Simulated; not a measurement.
**GeH₅ (doublet): correlated methods under varied settings at distance H1–H2 along a hydrogen transfer = 1.268 Å**

What do other methods and options give for GeH₅ (doublet) at this geometry, and how long do they take?

The runs use an electronic-structure code, Gaussian basis; the settings change from run to run.

5 further runs of the same task are left out: 5 that didn't finish.

## Step 1: The system

The geometry derives from fragments relaxed apart (PBE0/def2-TZVP) and kept rigid, so it is no stationary point. A hydrogen atom is moved between rigid fragments. No spin-orbit coupling is included. The filled d shell of Ge may be among the frozen orbitals whatever the setting's name suggests; the logs give the count.

6 atoms, charge 0, spin multiplicity 2.

Atoms are counted from 1 here; the program's logs count them from 0.

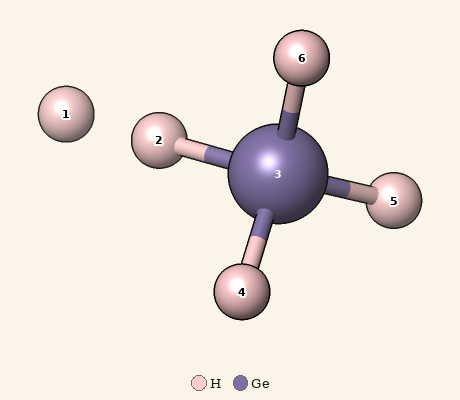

The structure; hydrogen pink, germanium purple; atoms are numbered from 1 in the order of the file.

## Step 2: CISDT/STO-3G

Contents of in.yaml:

```yaml
crystal:
  periodic: [false, false, false]
  atoms:
    - {symbol: H, position_ang: [-2.844828, 0.000000, -0.000001]}
    - {symbol: H, position_ang: [-1.576828, 0.000000, 0.000000]}
    - {symbol: Ge, position_ang: [0.040172, 0.000000, 0.000000]}
    - {symbol: H, position_ang: [0.508841, -1.465915, 0.000000]}
    - {symbol: H, position_ang: [0.508841, 0.732957, -1.269519]}
    - {symbol: H, position_ang: [0.508840, 0.732957, 1.269520]}
basis:
  gaussian: {orbitals: STO-3G}
magnetization: {spin_polarized: false, initial_magnetization: 1}
correlation: {active_space: {ras: {orbitals: [4, 1, 4], electrons: 9, max_holes: 3, max_particles: 3}, fixed_orbitals: true}}
```

Command:

```console
dft run in.yaml --threads 1 --pin off --events-out ev --progress --plain --max-ram 2393MiB
```

Output:

```text
Functional definition: HF
  name "HF"
  cite "Fock, Z. Phys. 61, 126 (1930) doi:10.1007/BF01340294"
  parent pbe
  exchange = exact_x
  correlation = 0
243 factors; integrals over basis functions are off by at most 2.5e-5 eV
mean field evaluation 1: about -55905.2224 eV, gradient 7.0e0 eV
mean field evaluation 2: about -55905.2350 eV, gradient 7.0e0 eV
mean field evaluation 4: about -55906.1596 eV, gradient 1.1e0 eV
mean field evaluation 8: about -55906.1830 eV, gradient 9.8e-4 eV
mean field -55906.18304921 eV, -2054.5143324867 hartree, gradient 3.3e-6 eV, S^2 0.750000; 0 other end points of the search recorded, 0 dependent functions left out
reference -55906.18304921 eV, -2054.5143324867 hartree; 19, 18 occupied and 4, 5 virtual orbitals, 243 factors
state -55907.44131089 eV, -2054.5605727504 hartree
WARN: the results are in doubt because the space or a class takes a part of the degenerate orbitals at -17.5235 eV
Total energy: -55907.44131089 eV, -2054.5605727504 hartree
In doubt: the space or a class takes a part of the degenerate orbitals at -17.5235 eV
```

It took 0.54 s on 1 thread of Arm Neoverse N1, shared host.

From the report: 1,933 determinants. Mind the lines of doubt at the end of the log.

## Step 3: CCSD on ROHF/cc-pVDZ

in.yaml, as its differences from that of step 2:

```diff
@@ -10,4 +10,5 @@
 basis:
-  gaussian: {orbitals: STO-3G}
+  gaussian: {orbitals: cc-pVDZ}
 magnetization: {spin_polarized: false, initial_magnetization: 1}
-correlation: {active_space: {ras: {orbitals: [4, 1, 4], electrons: 9, max_holes: 3, max_particles: 3}, fixed_orbitals: true}}
+hamiltonian: {pseudopotentials: {relativity: scalar}}
+correlation: {method: ccsd, electrons: outside_noble_gas}
```

Same command.

Output:

```text
Functional definition: HF
  name "HF"
  cite "Fock, Z. Phys. 61, 126 (1930) doi:10.1007/BF01340294"
  parent pbe
  exchange = exact_x
  correlation = 0
543 factors; integrals over basis functions are off by at most 9.7e-4 eV
mean field evaluation 1: about -57013.2975 eV, gradient 9.4e0 eV
mean field evaluation 2: about -57013.3026 eV, gradient 9.4e0 eV
mean field evaluation 4: about -57014.2349 eV, gradient 1.4e0 eV
mean field evaluation 8: about -57014.2832 eV, gradient 1.5e-4 eV
mean field evaluation 16: about -57014.2754 eV, gradient 1.1e-1 eV
mean field -57014.28315247 eV, -2095.2362601840 hartree, gradient 2.7e-6 eV, S^2 0.750000; 0 other end points of the search recorded, 0 dependent functions left out
14 core orbitals not correlated: weight in the atoms' cores, before any rotation towards them, 0.999 or more for the frozen orbitals, at most 0.000 for the correlated occupied ones
reference -57014.28315247 eV, -2095.2362601840 hartree; 5, 4 occupied and 33, 34 virtual orbitals, 543 factors
second order -3.26618065 eV of doubles, -0.05003464 eV of singles
cycle   1  -3.95117880 eV  change   -6.3e-1 eV  update   6.1e-2
cycle   2  -4.19824228 eV  change   -2.5e-1 eV  update   2.5e-2
cycle   3  -4.21381237 eV  change   -1.6e-2 eV  update   1.0e-2
cycle   4  -4.21620246 eV  change   -2.4e-3 eV  update   4.3e-3
cycle   5  -4.21685882 eV  change   -6.6e-4 eV  update   1.6e-3
cycle   6  -4.21731276 eV  change   -4.5e-4 eV  update   4.6e-4
cycle   7  -4.21756541 eV  change   -2.5e-4 eV  update   1.3e-4
cycle   8  -4.21757783 eV  change   -1.2e-5 eV  update   4.6e-5
cycle   9  -4.21756095 eV  change    1.7e-5 eV  update   1.6e-5
cycle  10  -4.21756688 eV  change   -5.9e-6 eV  update   5.3e-6
Total energy: -57018.50071935 eV, -2095.3912529081 hartree
Relativity: scalar
```

Run time: 2 s. Hardware: 1 thread of Arm Neoverse N1, shared host.

From the report: correlation -4.2176 eV; T1 0.025; largest double amplitude 0.04.

## Step 4: CASSCF(7,6)/STO-3G

in.yaml, as its differences from that of step 3:

```diff
@@ -10,5 +10,5 @@
 basis:
-  gaussian: {orbitals: cc-pVDZ}
+  gaussian: {orbitals: STO-3G}
 magnetization: {spin_polarized: false, initial_magnetization: 1}
-hamiltonian: {pseudopotentials: {relativity: scalar}}
-correlation: {method: ccsd, electrons: outside_noble_gas}
+correlation: {active_space: {window: {electrons: 7, orbitals: 6}, states: [{multiplicity: 2, weights: [0.5, 1, 1]}, {multiplicity: 4, weights: [1]}], root: 0}}
+scf: {lower_state_search: off}
```

Launched as before.

Output:

```text
Functional definition: HF
  name "HF"
  cite "Fock, Z. Phys. 61, 126 (1930) doi:10.1007/BF01340294"
  parent pbe
  exchange = exact_x
  correlation = 0
these checks for a lower state are left out or cut short: stability, starts, cluster_reference, orbital_swaps, neighbouring_geometries, increment
293 factors; integrals over basis functions are off by at most 4.0e-8 eV
mean field evaluation 1: about -55905.2219 eV, gradient 7.0e0 eV
mean field evaluation 2: about -55905.2351 eV, gradient 7.0e0 eV
mean field evaluation 4: about -55906.1594 eV, gradient 1.1e0 eV
mean field evaluation 8: about -55906.1832 eV, gradient 9.8e-4 eV
mean field -55906.18317201 eV, -2054.5143369993 hartree, gradient 3.3e-6 eV, S^2 0.750000; 0 other end points of the search recorded, 0 dependent functions left out
reference -55906.18317201 eV, -2054.5143369993 hartree; 19, 18 occupied and 4, 5 virtual orbitals, 293 factors
state -55907.17089495 eV, -2054.5506351479 hartree
state -55899.10853146 eV, -2054.2543487545 hartree
state -55897.29147501 eV, -2054.1875731618 hartree
state -55894.92034527 eV, -2054.1004357509 hartree
Total energy: -55907.17089495 eV, -2054.5506351479 hartree
Checks for a lower state left out: stability, starts, cluster_reference, orbital_swaps, neighbouring_geometries, increment
```

Wall time 1.1 s (1 thread of Arm Neoverse N1, shared host).

From the report: 300 determinants; active occupations (of the averaged states) 1.98, 1.73, 1.44, 1.41, 0.31, 0.13.

## Step 5: BCCD(T) on UHF/cc-pVDZ

in.yaml, as its differences from that of step 4:

```diff
@@ -10,5 +10,4 @@
 basis:
-  gaussian: {orbitals: STO-3G}
-magnetization: {spin_polarized: false, initial_magnetization: 1}
-correlation: {active_space: {window: {electrons: 7, orbitals: 6}, states: [{multiplicity: 2, weights: [0.5, 1, 1]}, {multiplicity: 4, weights: [1]}], root: 0}}
-scf: {lower_state_search: off}
+  gaussian: {orbitals: cc-pVDZ}
+magnetization: {spin_polarized: true, initial_magnetization: 1}
+correlation: {method: bccd_t, electrons: outside_noble_gas}
```

Launched as before.

Output:

```text
Functional definition: HF
  name "HF"
  cite "Fock, Z. Phys. 61, 126 (1930) doi:10.1007/BF01340294"
  parent pbe
  exchange = exact_x
  correlation = 0
543 factors; integrals over basis functions are off by at most 9.7e-4 eV
mean field evaluation 1: about -56547.5976 eV, gradient 7.9e0 eV
mean field evaluation 2: about -56547.6032 eV, gradient 7.9e0 eV
mean field evaluation 4: about -56548.6332 eV, gradient 1.4e0 eV
mean field evaluation 8: about -56548.6819 eV, gradient 2.5e-4 eV
mean field evaluation 16: about -56548.6722 eV, gradient 2.0e-1 eV
mean field -56548.68179972 eV, -2078.1257260666 hartree, gradient 4.3e-6 eV, S^2 0.767454; 0 other end points of the search recorded, 0 dependent functions left out
14 core orbitals not correlated: weight in the atoms' cores, before any rotation towards them, 0.999 or more for the frozen orbitals, at most 0.000 for the correlated occupied ones
reference -56548.68179972 eV, -2078.1257260666 hartree; 5, 4 occupied and 33, 34 virtual orbitals, 543 factors
second order -3.21829717 eV of doubles, -0.00000000 eV of singles
cycle   1  -3.85556724 eV  change   -6.4e-1 eV  update   5.9e-2
cycle   2  -4.09096586 eV  change   -2.4e-1 eV  update   2.3e-2
cycle   3  -4.10049683 eV  change   -9.5e-3 eV  update   8.4e-3
cycle   4  -4.10118112 eV  change   -6.8e-4 eV  update   3.8e-3
cycle   5  -4.10163022 eV  change   -4.5e-4 eV  update   1.8e-3
cycle   6  -4.10214722 eV  change   -5.2e-4 eV  update   6.1e-4
cycle   7  -4.10244668 eV  change   -3.0e-4 eV  update   1.7e-4
cycle   8  -4.10237156 eV  change    7.5e-5 eV  update   5.7e-5
cycle   9  -4.10233847 eV  change    3.3e-5 eV  update   1.9e-5
cycle  10  -4.10234417 eV  change   -5.7e-6 eV  update   5.3e-6
perturbative correction -0.07849838 eV, -0.0028847623 hartree
Total energy: -56552.86264227 eV, -2078.2793691964 hartree
```

Run time: 2.6 s. Hardware: 1 thread of Arm Neoverse N1, shared host.

From the report: ⟨S²⟩ of the determinant 0.767 (pure doublet: 0.75); correlation -4.1808 eV; largest double amplitude 0.04.

## Step 6: CCSD(T) on ROHF/def2-mTZVP

in.yaml, as its differences from that of step 5:

```diff
@@ -10,4 +10,4 @@
 basis:
-  gaussian: {orbitals: cc-pVDZ}
-magnetization: {spin_polarized: true, initial_magnetization: 1}
-correlation: {method: bccd_t, electrons: outside_noble_gas}
+  gaussian: {orbitals: def2-mTZVP}
+magnetization: {spin_polarized: false, initial_magnetization: 1}
+correlation: {method: ccsd_t, electrons: outside_noble_gas}
```

Launched as before.

Output:

```text
Functional definition: HF
  name "HF"
  cite "Fock, Z. Phys. 61, 126 (1930) doi:10.1007/BF01340294"
  parent pbe
  exchange = exact_x
  correlation = 0
523 factors; integrals over basis functions are off by at most 5.7e-4 eV
mean field evaluation 1: about -56548.1858 eV, gradient 1.1e1 eV
mean field evaluation 2: about -56548.1857 eV, gradient 1.1e1 eV
mean field evaluation 4: about -56549.1898 eV, gradient 2.6e0 eV
mean field evaluation 8: about -56549.2718 eV, gradient 8.9e-4 eV
mean field evaluation 16: about -56549.2714 eV, gradient 2.4e-1 eV
mean field -56549.27175361 eV, -2078.1474064720 hartree, gradient 9.5e-7 eV, S^2 0.750000; 0 other end points of the search recorded, 0 dependent functions left out
14 core orbitals not correlated: weight in the atoms' cores, before any rotation towards them, 0.999 or more for the frozen orbitals, at most 0.000 for the correlated occupied ones
reference -56549.27175361 eV, -2078.1474064720 hartree; 5, 4 occupied and 32, 33 virtual orbitals, 523 factors
second order -2.50377950 eV of doubles, -0.04931174 eV of singles
cycle   1  -3.05913895 eV  change   -5.0e-1 eV  update   6.4e-2
cycle   2  -3.31770708 eV  change   -2.6e-1 eV  update   2.8e-2
cycle   3  -3.33364414 eV  change   -1.6e-2 eV  update   9.7e-3
cycle   4  -3.33639225 eV  change   -2.7e-3 eV  update   4.4e-3
cycle   5  -3.33790101 eV  change   -1.5e-3 eV  update   1.8e-3
cycle   6  -3.33830959 eV  change   -4.1e-4 eV  update   4.9e-4
cycle   7  -3.33857527 eV  change   -2.7e-4 eV  update   1.3e-4
cycle   8  -3.33860579 eV  change   -3.1e-5 eV  update   5.0e-5
cycle   9  -3.33858616 eV  change    2.0e-5 eV  update   1.9e-5
cycle  10  -3.33859059 eV  change   -4.4e-6 eV  update   6.3e-6
perturbative correction -0.07244437 eV, -0.0026622815 hartree
Total energy: -56552.68278856 eV, -2078.2727596946 hartree
```

It took 2 s on 1 thread of Arm Neoverse N1, shared host.

From the report: correlation -3.4110 eV; T1 0.026; largest double amplitude 0.05.

(Continued in part 2 of 2.)
